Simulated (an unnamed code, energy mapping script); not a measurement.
**Spin model of NaMoO2 from collinear orders**

Wanted: the magnetic order of NaMoO2, its couplings and an estimate of its ordering temperature, by r²SCAN.

Calculated with the unnamed code; r²SCAN; plane waves, collinear spin, no spin–orbit coupling.

In doubt: warnings of the run leave room for a lower electronic state (steps 2, 4), so energies may not be the lowest and differences between runs may mislead.

### Step 1. The structure

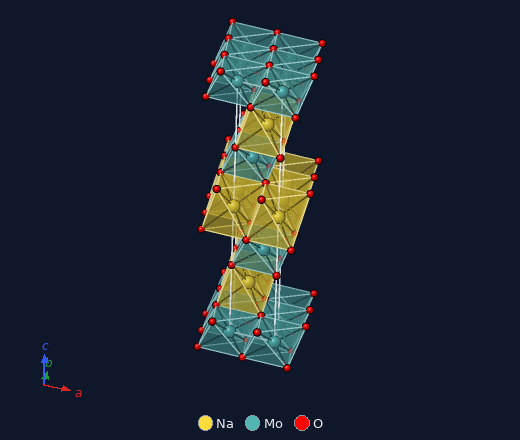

The cell as given, slightly off an axis (sodium yellow, molybdenum teal, oxygen red). 1×2×1 cells are drawn. This picture shows the conventional cell, with its axes. Some periodic images of atoms are drawn too.

The cell comes from a database of computed structures, and need not be the one that the compound takes in experiment.

The meta-GGA has less self-interaction than a GGA and tends to give larger moments than a GGA does.

### Step 2. Run 1 (parallel; cell A, 8 atoms)

The parallel order is the zero of energy for this cell and mesh.

The input, input.yaml:

```yaml
crystal:
  lattice:
    - [1.616775398, -2.800337134, 0.0]
    - [1.616775398, 0.933445711, 5.21931681]
    - [-4.850326194, -2.800337134, 0.0]
  atoms:
    - { symbol: Na, position: [0.5, 0.5, 0.0] }
    - { symbol: Na, position: [0.0, 0.5, 0.5] }
    - { symbol: Mo, position: [0.5, 0.0, 0.5], spin: 2.0 }
    - { symbol: Mo, position: [0.0, 0.0, 0.0], spin: 2.0 }
    - { symbol: O, position: [0.5, 0.79531185, 0.76510395] }
    - { symbol: O, position: [0.0, 0.79531185, 0.26510395] }
    - { symbol: O, position: [0.5, 0.20468815, 0.23489605] }
    - { symbol: O, position: [0.0, 0.20468815, 0.73489605] }
magnetization:
  spin_polarized: true
kpoints:
  mp_grid: { grid: [8, 5, 5] }
hamiltonian:
  xc: r2scan
scf:
  occupations: { method: fermi_dirac, width: 0.05 }
output:
  eigenvalues: true
```

The run is started by

```sh
dft run input.yaml --threads 4 --pin off --max-ram 8192MiB --backend cpu --events-out ev --progress --plain --runs-dir out
```

Numbers of over 12 decimals in the logs are rounded to 6 here.

What it wrote:

```text
Engine: dft, aarch64-unknown-linux-gnu
Pseudopotentials: kind: paw
Pseudopotential: Na, paw, valence charge 9, recommended cutoff 500 eV (meta_gga), Na.paw
Pseudopotential: Mo, paw, valence charge 14, recommended cutoff 500 eV (meta_gga), Mo.paw
Pseudopotential: O, paw, valence charge 6, recommended cutoff 500 eV (meta_gga), O.paw
Functional definition: r2SCAN
  parameter k0 = 0.174
  parameter k1 = 0.065
  parameter a1 = 4.9479
  exchange = r2scan_x(k0 = k0, k1 = k1, a1 = a1)
  correlation = r2scan_c
Crystal: 8 atoms, lattice volume = 94.522 Å³
Basis set: ecut = 500 eV, 2397 PW (Γ), exchange–correlation on 96×180×180 points (64 copies of the dense FFT grid, shifted against one another)
Bands: 45, of which v1, the nominal top of the filled ones, is band 35 counted from 1 (34 counted from 0)
Symmetry: 8 space group operations
Space group: R-3m (ITA 166), of the structure as read, at distance tolerance 4.6e-5 Å
Magnetic group: BNS 166.97 (UNI 1327), of the structure as read, at distance tolerance 4.6e-5 Å
k-points: 65 of 200
Non-local potential: Na, projectors of the file, l = 0: 3, l = 1: 2, l = 2: 1
Non-local potential: Mo, projectors of the file, l = 0: 3, l = 1: 2, l = 2: 2, l = 3: 1
Non-local potential: O, projectors of the file, l = 0: 2, l = 1: 2, l = 2: 1
PAW form: soft (Blöchl's): semilocal exchange-correlation on the pseudo side does not see the compensation charge
PAW frozen core: Na, regenerated for the run's functional (the file was generated under x = pbe(κ = 0.804, μ = 0.219515), c = pbe(β = 0.066725))
PAW frozen core: Mo, regenerated for the run's functional (the file was generated under x = pbe(κ = 0.804, μ = 0.219515), c = pbe(β = 0.066725))
PAW frozen core: O, regenerated for the run's functional (the file was generated under x = pbe(κ = 0.804, μ = 0.219515), c = pbe(β = 0.066725))
PAW one-centre angular grid: Na, 302 points (default); XC on 339 of its mesh's 2595 points in the sphere
PAW one-centre angular grid: Mo, 590 points (default); XC on 160 Gauss nodes
PAW one-centre angular grid: O, 302 points (default); XC on 160 Gauss nodes
Initial density: superposition of atomic densities (chi_scale 0.1, normalization cell, long waves kept (reshape's long-wave potential 0.17 eV rms))
Starting moments: Σ|m| = 4 μB on 2 of 8 sites
Initial wavefunctions: pseudopotential atomic-orbital guess
Functional: x = r2scan, c = r2scan; τ floored in thin density (d = 2e-4 eV/Å³)
SCF iter   1: F=—  HF=-15192.217222 eV  |F-HF|=—  |Δ(HF+E_count)|=         —  Δρ=5.99e-2 (↑5.99e-2 ↓5.04e-2)  dr2=1.68e1  dr2_τ=1.99e-1  dr2_m=1.88e-1  M=3.852 μB ∫|m|=3.858 μB  β_m=1.00  ethr=3.10e-3  ⟨swp⟩=6.0  Hψ=20060  notcnv=0  defer=15
Mixer restart at iter 1: flushing history
preconditioner: auto → Kerker (q_TF=auto, 2.595 Å⁻¹)  [metal: Δε(μ)=0.007 eV  Ē_g=11.937 eV  σ=0.050 eV  W_gap=0.04  n_scr=30 (ndim 8)  ℏωp=23.5 eV  f_vac=0.000  D(μ)=7.47/eV (n_scr^D=80)]
spin=Collinear: Kerker preconditioning applied to the charge; magnetization (m = ρ↑ − ρ↓) channel mixes plain (no charge-response kernel on spin).
SCF iter   2: F=—  HF=-15191.780871 eV  |F-HF|=—  |Δ(HF+E_count)|=   4.36e-1  Δρ=4.00e-2 (↑3.76e-2 ↓4.00e-2)  dr2=9.29e0  dr2_τ=5.07e-2  dr2_m=9.43e-2  M=4.545 μB ∫|m|=4.554 μB  β_m=0.51  ethr=3.10e-3  ⟨swp⟩=2.0  Hψ=11463  notcnv=0  defer=213  κ⁻¹=1.0e0(r=1)
SCF iter   3: F=—  HF=-15189.964578 eV  |F-HF|=—  |Δ(HF+E_count)|=    1.82e0  Δρ=2.40e-2 (↑1.96e-2 ↓2.40e-2)  dr2=2.00e0  dr2_τ=1.22e-2  dr2_m=1.79e-1  M=5.778 μB ∫|m|=5.813 μB  β_m=1.00  ethr=3.10e-3  ⟨swp⟩=3.0  Hψ=12767  notcnv=0  defer=232  κ⁻¹=5.8e-2(r=2)
SCF iter   4: F=—  HF=-15189.997787 eV  |F-HF|=—  |Δ(HF+E_count)|=   3.32e-2  Δρ=1.26e-2 (↑1.26e-2 ↓1.15e-2)  dr2=8.56e-1  dr2_τ=5.51e-3  dr2_m=1.38e-2  M=5.997 μB ∫|m|=6.030 μB  β_m=1.00  ethr=2.86e-3  ⟨swp⟩=2.1  Hψ=7930  notcnv=0  defer=302  κ⁻¹=3.2e-2(r=3)
SCF iter   5: F=—  HF=-15190.227482 eV  |F-HF|=—  |Δ(HF+E_count)|=   2.30e-1  Δρ=7.51e-3 (↑7.30e-3 ↓7.51e-3)  dr2=3.70e-1  dr2_τ=2.14e-3  dr2_m=1.03e-3  M=6.000 μB ∫|m|=6.033 μB  β_m=1.00  ethr=1.22e-3  ⟨swp⟩=2.0  Hψ=6962  notcnv=0  defer=302  κ⁻¹=1.3e-2(r=4)
SCF iter   6: F=—  HF=-15190.269448 eV  |F-HF|=—  |Δ(HF+E_count)|=   4.20e-2  Δρ=5.40e-3 (↑5.39e-3 ↓5.40e-3)  dr2=7.68e-2  dr2_τ=1.72e-3  dr2_m=1.38e-3  M=6.000 μB ∫|m|=6.040 μB  β_m=1.00  ethr=5.28e-4  ⟨swp⟩=2.2  Hψ=8874  notcnv=0  defer=302  κ⁻¹=8.9e-4(r=5)
SCF iter   7: F=—  HF=-15190.291918 eV  |F-HF|=—  |Δ(HF+E_count)|=         —  Δρ=2.84e-3 (↑2.84e-3 ↓2.57e-3)  dr2=1.37e-2  dr2_τ=5.93e-4  dr2_m=4.83e-4  M=6.000 μB ∫|m|=6.038 μB  β_m=1.00  ethr=1.10e-4  ⟨swp⟩=2.2  Hψ=10285  notcnv=0  defer=302
Mixer restart at iter 7: flushing history
SCF iter   8: F=—  HF=-15190.293122 eV  |F-HF|=—  |Δ(HF+E_count)|=   1.20e-3  Δρ=2.02e-3 (↑2.02e-3 ↓2.00e-3)  dr2=9.23e-3  dr2_τ=3.19e-4  dr2_m=9.19e-6  M=6.000 μB ∫|m|=6.037 μB  β_m=1.00  ethr=1.96e-5  ⟨swp⟩=1.0  Hψ=5858  notcnv=0  defer=302  κ⁻¹=1.0e0(r=1)
[...]
SCF iter  10: F=—  HF=-15190.297948 eV  |F-HF|=—  |Δ(HF+E_count)|=   1.27e-3  Δρ=4.35e-4 (↑3.85e-4 ↓4.35e-4)  dr2=1.78e-3  dr2_τ=7.26e-6  dr2_m=5.95e-6  M=6.000 μB ∫|m|=6.038 μB  β_m=1.00  ethr=4.47e-6  ⟨swp⟩=1.0  Hψ=5866  notcnv=0  defer=303  κ⁻¹=2.0e-2(r=3)
SCF iter  11: F=—  HF=-15190.297681 eV  |F-HF|=—  |Δ(HF+E_count)|=   2.67e-4  Δρ=2.82e-4 (↑2.57e-4 ↓2.82e-4)  dr2=7.25e-4  dr2_τ=3.70e-6  dr2_m=1.04e-5  M=6.000 μB ∫|m|=6.037 μB  β_m=1.00  ethr=2.54e-6  ⟨swp⟩=2.3  Hψ=9556  notcnv=0  defer=306  κ⁻¹=4.5e-3(r=4)
SCF iter  12: F=—  HF=-15190.297545 eV  |F-HF|=—  |Δ(HF+E_count)|=   1.36e-4  Δρ=2.01e-4 (↑1.76e-4 ↓2.01e-4)  dr2=1.82e-4  dr2_τ=2.29e-6  dr2_m=4.55e-7  M=6.000 μB ∫|m|=6.037 μB  β_m=1.00  ethr=1.04e-6  ⟨swp⟩=2.1  Hψ=7540  notcnv=0  defer=307  κ⁻¹=1.7e-3(r=5)
SCF iter  13: F=—  HF=-15190.297520 eV  |F-HF|=—  |Δ(HF+E_count)|=   2.50e-5  Δρ=1.09e-4 (↑1.09e-4 ↓8.67e-5)  dr2=2.67e-5  dr2_τ=7.65e-7  dr2_m=2.28e-6  M=6.000 μB ∫|m|=6.037 μB  β_m=1.00  ethr=2.60e-7  ⟨swp⟩=2.0  Hψ=9738  notcnv=0  defer=307  κ⁻¹=1.1e-3(r=6)
SCF iter  14: F=—  HF=-15190.297533 eV  |F-HF|=—  |Δ(HF+E_count)|=   1.29e-5  Δρ=5.39e-5 (↑5.20e-5 ↓5.39e-5)  dr2=4.86e-6  dr2_τ=2.15e-7  dr2_m=6.77e-8  M=6.000 μB ∫|m|=6.037 μB  β_m=1.00  ethr=3.81e-8  ⟨swp⟩=2.0  Hψ=8959  notcnv=0  defer=307  κ⁻¹=2.8e-4(r=7)
SCF iter  15: F=—  HF=-15190.297535 eV  |F-HF|=—  |Δ(HF+E_count)|=   2.84e-6  Δρ=2.75e-5 (↑2.75e-5 ↓2.29e-5)  dr2=1.11e-6  dr2_τ=4.49e-8  dr2_m=7.99e-8  M=6.000 μB ∫|m|=6.037 μB  β_m=1.00  ethr=6.94e-9  ⟨swp⟩=2.2  Hψ=10302  notcnv=0  defer=307  κ⁻¹=5.5e-5(r=8)
SCF iter  16: F=—  HF=-15190.297535 eV  |F-HF|=—  |Δ(HF+E_count)|=   1.21e-7  Δρ=9.29e-6 (↑9.29e-6 ↓8.77e-6)  dr2=2.82e-7  dr2_τ=4.98e-9  dr2_m=3.43e-9  M=6.000 μB ∫|m|=6.037 μB  β_m=1.00  ethr=1.58e-9  ⟨swp⟩=2.0  Hψ=10294  notcnv=0  defer=307  κ⁻¹=9.9e-6(r=8)
SCF iter  17: F=—  HF=-15190.297536 eV  |F-HF|=—  |Δ(HF+E_count)|=   3.29e-8  Δρ=6.12e-6 (↑4.93e-6 ↓6.12e-6)  dr2=1.09e-7  dr2_τ=1.54e-9  dr2_m=2.29e-9  M=6.000 μB ∫|m|=6.037 μB  β_m=1.00  ethr=4.02e-10  ⟨swp⟩=2.3  Hψ=8332  notcnv=0  defer=307  κ⁻¹=1.4e-5(r=8)
SCF iter  18: F=—  HF=-15190.297536 eV  |F-HF|=—  |Δ(HF+E_count)|=   9.38e-8  Δρ=2.12e-6 (↑1.99e-6 ↓2.12e-6)  dr2=9.90e-9  dr2_τ=4.01e-10  dr2_m=2.87e-10  M=6.000 μB ∫|m|=6.037 μB  β_m=1.00  ethr=1.56e-10  ⟨swp⟩=2.0  Hψ=9972  notcnv=0  defer=307  κ⁻¹=3.1e-6(r=8)
SCF iter  19: F=-15190.297536 eV  HF=-15190.297536 eV  |F-HF|=8.17e-9  |Δ(HF+E_count)|=   2.61e-8  Δρ=1.84e-6 (↑1.84e-6 ↓1.45e-6)  dr2=5.16e-9  dr2_τ=2.23e-10  dr2_m=3.03e-10  M=6.000 μB ∫|m|=6.037 μB  ethr=1.41e-11  ⟨swp⟩=7.7  Hψ=21331  notcnv=0
SCF 1 converged in 19 iterations: F = -15190.297536 eV  dr2 = 5.16e-9
  greatest PAW one-centre occupation: 1.000 electrons in one spin orbital (limit 2), on the Na atom at site 1 (counted from 0), in its partial waves of l = 0
WARN: an SCF from antiferromagnetic starting moments (0.00, 0.00, -2.48, 2.48, 0.00, 0.00, 0.00, 0.00 Bohr magnetons, atom by atom) was not made, by what the run has read of turns of its moments that order reads lower: the deck asks for what bars it, or types moments that do (magnetization.spin_polarized, in the input reference, names some of the keys), or the run goes by scf.lower_state_search: light, the default, which as a rule tries one only behind a close that has lost an order of both signs, or on which an open d or half-filled 4f shell of a PAW file has lost a moment that was set nearer to Hund's than to what is left; [rest of the remark cut]
this state was not tested for a lower state beside it, because the mixer in use, unlike msr1, does not test its closes by its own steps (another_mixer; see scf.mixing.algorithm and scf.lower_state_search)
SCF converged after 19 iterations
Magnetization: 6.0000 μB (38.0000 up, 32.0000 down)
Absolute magnetization: 6.0381 μB (∫|ρ↑−ρ↓|, with the PAW one-centre terms)
Spin contamination: 0.0145 ħ² per cell (⟨S²⟩ above its minimum at these occupations)
Per-site moments (μB) at R_I (Å): [(-6.624056572821989e-5, 0.998639), (-6.624056572817969e-5, 0.998639), (1.758517, 0.887270), (1.758517, 0.887270), (0.128564, 0.887270), (0.128564, 0.887270), (0.128564, 0.887270), (0.128564, 0.887270)]
Free energy (F): -15190.297536 eV
Harris-Foulkes:  -15190.297536 eV  (|F-HF|=8.17e-9)
Internal energy: -15190.297531 eV  (E = F + TS)
E sigma→0 (E₀):  -15190.297533 eV
Entropy (-TS):   -0.000004 eV (-0.001 meV/atom)
Fermi energy:    12.120736 eV
--- Per-component energies (eV) ---
  E_band       = -687.237778
  E_kinetic    = 1831.841758
  E_local      = -5582.771022  (includes V_loc(G=0)·N_el)
  E_nonlocal   = 713.313098
  E_hartree    = 1935.952779
  E_xc         = -726.140138
  E_vxc        = -1046.507036  (∫ρ·V_xc dr)
  E_paw        = -7612.274691  (= ΣΔE_a)
  E_vpaw       = -545.230657  (= ΣTr[D̂ρ^β])
  E_aug_tail   = 0.003880  (compensation charges beyond the density's cutoff)
  E_vtau       = 70.205458  (kinetic-family band-sum trace: ∫τ·v_τ [+ j·A + Jᵃ·Aᵃ] dr)
  E_ewald      = -5749.600490
  E_core_change = -0.622706  (= ΣΔE_core)
  E_smearing   = -0.000004  (= −TS)
  E_closure    = 0.000000  (closes the sum)
  Σ components = -15190.297536   (vs F -15190.297536, Δ=0.00e0)
--- Band table (eV; the first three rows and the last of 130) ---
  k-point 0 ↑: bands = [... 31 lower, 7.8416, 9.8116, 10.1077, 10.1077, 11.3658, 11.3970, 11.4891, 13.6759, ... 6 higher]
  k-point 1 ↑: bands = [... 31 lower, 7.8039, 9.9892, 10.2450, 10.3484, 11.3235, 11.3987, 11.5169, 14.1232, ... 6 higher]
  k-point 2 ↑: bands = [... 31 lower, 7.8370, 10.2520, 10.3414, 10.7997, 11.1526, 11.4315, 11.5009, 14.7149, ... 6 higher]
  k-point 64 ↓: bands = [... 31 lower, 7.7258, 12.9641, 12.9641, 14.2758, 14.2758, 14.7291, 14.7291, 16.1026, ... 6 higher]
```

It took 29 s on 4 threads of Arm Neoverse V2, shared host; peak memory 0.94 GiB.

In the SCF lines HF is the Harris–Foulkes energy and dr2 the Hartree energy of the density residual, in eV; the loop may stop once dr2 is under the threshold and the program's other checks hold. Hψ counts applications of the Hamiltonian.

Spin moment in the sphere by atom:

```
atom  spin moment in the sphere (μB)
 Na1                            0.00
 Na2                            0.00
 Mo3                            1.76
 Mo4                            1.76
  O5                            0.13
  O6                            0.13
  O7                            0.13
  O8                            0.13
```

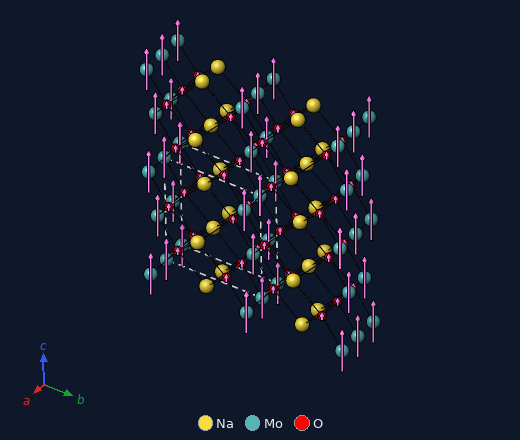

Spin moment in the sphere as arrows, the longest 1.76 μB. Up and down stand for the sign. Arrows give size and sign along the axis of quantisation, drawn up and down the page. Each arrow also spans its atom, so small moments look longer than they are. 2×2×2 cells are drawn. Some periodic images of atoms are drawn too.

The run ends ferromagnetic.

### Step 3. Compensated +− start in cell A (8 atoms)

This order reverses 4 of the 6 neighbours at 3.23 Å, 4 of the 6 neighbours at 5.54 Å and 4 of the 6 neighbours at 5.60 Å, counted for an average magnetic atom.

Edit input.yaml of step 2 so:

```diff
@@ -9,3 +9,3 @@
     - { symbol: Mo, position: [0.5, 0.0, 0.5], spin: 2.0 }
-    - { symbol: Mo, position: [0.0, 0.0, 0.0], spin: 2.0 }
+    - { symbol: Mo, position: [0.0, 0.0, 0.0], spin: -2.0 }
     - { symbol: O, position: [0.5, 0.79531185, 0.76510395] }
```

What it wrote:

```text
[...]
Crystal: 8 atoms, lattice volume = 94.522 Å³
Basis set: ecut = 500 eV, 2397 PW (Γ), exchange–correlation on 96×180×180 points (64 copies of the dense FFT grid, shifted against one another)
Bands: 45, of which v1, the nominal top of the filled ones, is band 35 counted from 1 (34 counted from 0)
Symmetry: 4 space group operations
[...]
k-points: 65 of 200
[...]
Starting moments: Σ|m| = 4 μB on 2 of 8 sites
Starting magnetic order: antiferromagnet; a translation exchanges its spin sublattices: spin-degenerate at every k-point
[...]
the translation (0.5, 0, 0.5) carries every atom to within crystal.symmetry.tolerance of an atom of its element with the starting moment reversed, but both spin channels are solved: the dense FFT box has an odd point count along it
SCF iter   1: F=—  HF=-15192.844156 eV  |F-HF|=—  |Δ(HF+E_count)|=         —  Δρ=5.57e-2 (↑5.57e-2 ↓5.57e-2)  dr2=1.64e1  dr2_τ=1.94e-1  dr2_m=2.54e-1  M=-0.000 μB ∫|m|=3.948 μB  β_m=0.30  ethr=3.10e-3  ⟨swp⟩=5.9  Hψ=20160  notcnv=0  defer=19
[...]
SCF iter  17: F=-15190.594400 eV  HF=-15190.594400 eV  |F-HF|=7.43e-9  |Δ(HF+E_count)|=   2.64e-8  Δρ=2.13e-6 (↑2.13e-6 ↓2.12e-6)  dr2=6.86e-9  dr2_τ=2.54e-10  dr2_m=1.18e-9  M=0.000 μB ∫|m|=5.440 μB  ethr=6.28e-11  ⟨swp⟩=8.0  Hψ=21989  notcnv=0
SCF 1 converged in 17 iterations: F = -15190.594400 eV  dr2 = 6.86e-9
[...]
SCF converged after 17 iterations
Magnetization: 0.0000 μB (35.0000 up, 35.0000 down)
Absolute magnetization: 5.4514 μB (∫|ρ↑−ρ↓|, with the PAW one-centre terms)
[...]
Per-site moments (μB) at R_I (Å): [(-0.000519407, 0.998639), (0.000519408, 0.998639), (1.662987, 0.887270), (-1.662987, 0.887270), (-0.043679, 0.887270), (0.043679, 0.887270), (-0.043679, 0.887270), (0.043679, 0.887270)]
Free energy (F): -15190.594400 eV
[...]
Internal energy: -15190.594400 eV  (E = F + TS)
E sigma→0 (E₀):  -15190.594400 eV
Entropy (-TS):   -0.000000 eV (-0.000 meV/atom)
Fermi energy:    12.218494 eV
[...]
--- Band table (eV; the first three rows and the last of 130) ---
  k-point 0 ↑: bands = [... 31 lower, 7.9337, 10.1383, 10.6126, 11.0740, 13.1450, 13.7336, 13.9618, 14.4513, ... 6 higher]
  k-point 1 ↑: bands = [... 31 lower, 7.9553, 10.2161, 10.7538, 11.2309, 13.0815, 13.9822, 14.0485, 14.6130, ... 6 higher]
  k-point 2 ↑: bands = [... 31 lower, 8.0020, 10.3041, 10.9639, 11.4545, 12.9580, 14.0227, 14.2522, 14.7802, ... 6 higher]
  k-point 64 ↓: bands = [... 31 lower, 7.6135, 10.2982, 11.0313, 11.3485, 13.2821, 13.7278, 14.5120, 15.1042, ... 6 higher]
```

Run time: 27 s. Hardware: 4 threads; peak memory 0.95 GiB; 1.8 min of CPU time.

Spin moment in the sphere by atom:

```
atom  spin moment in the sphere (μB)
 Na1                            0.00
 Na2                            0.00
 Mo3                            1.66
 Mo4                           -1.66
  O5                           -0.04
  O6                            0.04
  O7                           -0.04
  O8                            0.04
```

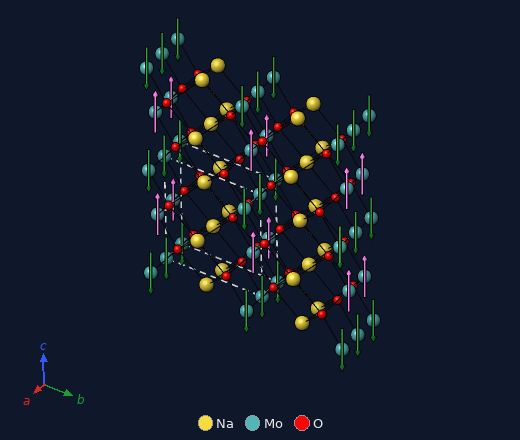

Spin moment in the sphere as arrows, the longest 1.66 μB. Up and down stand for the sign. Arrows give size and sign along the axis of quantisation, drawn up and down the page. The two directions have two colours. 2×2×2 cells are drawn. Some periodic images of atoms are drawn too.

The run ends antiferromagnetic, 148.43 meV a magnetic atom below the parallel order of its cell.

### Step 4. Parallel start in cell B (8 atoms)

A new cell needs its own zero of energy.

This run holds the same structure in another cell (b 5.543 → 3.234 Å, c 5.601 → 10.604 Å, α 109.7 → 81.2°, β 90.0 → 81.2°, γ 90.0 → 60.0°).

The input, input.yaml:

```yaml
crystal:
  lattice:
    - [1.616775398, -2.800337134, 0.0]
    - [3.233550796, 0.0, 0.0]
    - [1.616775398, -0.933445712, 10.43863362]
  atoms:
    - { symbol: Na, position: [0.75, 0.75, 0.75] }
    - { symbol: Na, position: [0.25, 0.25, 0.25] }
    - { symbol: Mo, position: [0.0, 0.0, 0.0], spin: 2.0 }
    - { symbol: Mo, position: [0.5, 0.5, 0.5], spin: 2.0 }
    - { symbol: O, position: [0.867448025, 0.867448025, 0.397655925] }
    - { symbol: O, position: [0.367448025, 0.367448025, 0.897655925] }
    - { symbol: O, position: [0.632551975, 0.632551975, 0.102344075] }
    - { symbol: O, position: [0.132551975, 0.132551975, 0.602344075] }
magnetization:
  spin_polarized: true
kpoints:
  mp_grid: { grid: [9, 9, 9] }
hamiltonian:
  xc: r2scan
scf:
  occupations: { method: fermi_dirac, width: 0.05 }
output:
  eigenvalues: true
```

What it wrote:

```text
[...]
Crystal: 8 atoms, lattice volume = 94.522 Å³
Basis set: ecut = 500 eV, 2373 PW (Γ), exchange–correlation on 96×96×320 points (64 copies of the dense FFT grid, shifted against one another)
Bands: 45, of which v1, the nominal top of the filled ones, is band 35 counted from 1 (34 counted from 0)
Symmetry: 24 space group operations
[...]
k-points: 85 of 729
[...]
k-point 0 ↑: bands = [... 31 lower, 7.8417, 10.1076, 10.1076, 10.1309, 10.1309, 11.3185, 11.4891, 13.6760, ... 6 higher]
  k-point 1 ↑: bands = [... 31 lower, 7.8392, 10.1083, 10.1083, 10.1302, 10.1302, 11.3234, 11.4837, 13.7164, ... 6 higher]
  k-point 2 ↑: bands = [... 31 lower, 7.8321, 10.1104, 10.1104, 10.1282, 10.1282, 11.3376, 11.4683, 13.8346, ... 6 higher]
  k-point 84 ↓: bands = [... 31 lower, 7.3319, 13.4074, 13.4075, 14.3583, 14.3642, 14.3846, 14.3904, 16.1902, ... 6 higher]
[key lines of the parts left out:]
SCF converged after 18 iterations
Magnetization: 6.0000 μB (38.0000 up, 32.0000 down)
Free energy (F): -15190.297526 eV
Fermi energy:    12.117955 eV
```

It took 36 s on 4 threads; peak memory 1 GiB; 2.3 min of CPU time.

The run ends ferromagnetic. For each magnetic atom its energy differs from the parallel run of the first cell by 0.00 meV, an error that one common reference would have brought in.

(Continued in part 2 of 2.)

[Logs and program files are shortened in this print: banners, set-up blocks, solver, clock and traceback lines can be left out without a mark of their own.]

[Logs are printed without paths, hosts, clocks, repeated set-up lines and the standing remarks that a program may print on its own settings, such as how far it seeks lower states.]

[Hosts, paths, dates, database ids (printed as entryN), source tags and the programs' standing remarks are cut or masked in the printed files.]

[Where a cell is said to come from a database of computed structures, the database is the Materials Project.]
